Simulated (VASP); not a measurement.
# Electron bands of CdCu₂SnS₄, by element

CdCu₂SnS₄ (space group I4̄2m, No. 121); a = 5.542 Å and c = 10.838 Å. An LDA calculation by VASP (8 × 8 × 8 k-points). The size of the dots shows how much of each state lies on each element, as shares of the weight projected on atoms.

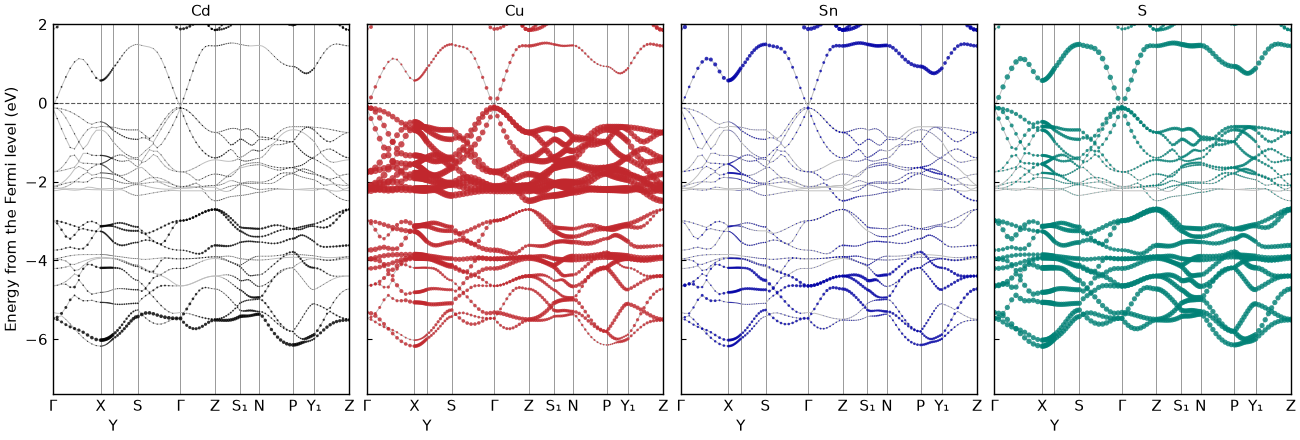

Within 0.3 eV of the Fermi level the states on these lines have 54 % of their weight on Cu, 39 % on S, 4 % on Sn and 3 % on Cd. Spin–orbit coupling is left out; with Sn in the crystal it would split and shift some of these bands, gaps included. Whether CdCu₂SnS₄ takes this structure at room conditions isn't tested here.

The run (VASP, SCF and bands, LDA, CdCu2SnS4, 8 atoms, k-mesh 8×8×8, cutoff 400 eV) took 2.6 min on 8 MPI ranks of AMD EPYC 9R45 (Zen 5), shared host.
